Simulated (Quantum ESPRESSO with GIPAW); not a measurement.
# Chemical-shift anisotropy of ²⁹Si in SiO₂

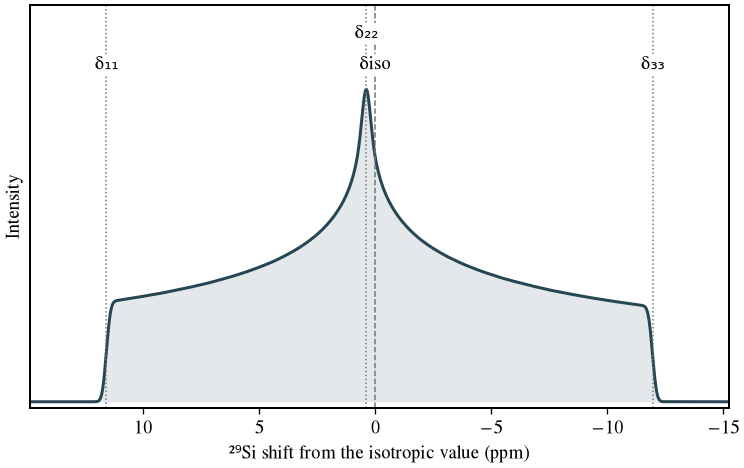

SiO₂ in the tetragonal space group P4₃2₁2. GIPAW with PBEsol, as programmed for Quantum ESPRESSO, gave the shielding tensors, after the atoms had been relaxed in the given cell. The plot shows what one of the Si sites, Si(2), would give in a powder that doesn't spin, from the shielding tensor alone; couplings to other nuclei are left out, and 0.34 ppm of broadening is added. No reference line is used, so all values count from the isotropic shift.

Si(2) has four O at 1.61 to 1.61 Å, all of them bridging. The pattern's two ends give δ₁₁ = 11.6 ppm and δ₃₃ = −11.9 ppm, its peak δ₂₂ = 0.4 ppm. The span is 23.5 ppm. Fast spinning at the magic angle would gather all this into one line at zero, the mean of the three. This is not the usual form of SiO₂, which has the space group P3₁21.

Unless a measurement is named, the values are calculated.

Wall times in the study that this comes from, which may hold more runs than are used here (PBEsol, SiO2, 36 atoms, k-mesh 2×2×2, cutoff 55 Ry), all on 4 MPI ranks of Arm Neoverse V2, shared host:

| program | run | wall time |
| --- | --- | --- |
| Quantum ESPRESSO's pw.x | SCF | 5 min |
| Quantum ESPRESSO's gipaw.x | NMR shieldings | 11 min |

Each time is that of one step. Some steps read the files of earlier runs, which need not all be listed here.

[This study's Quantum ESPRESSO runs used a patched development version (8.0dev).]
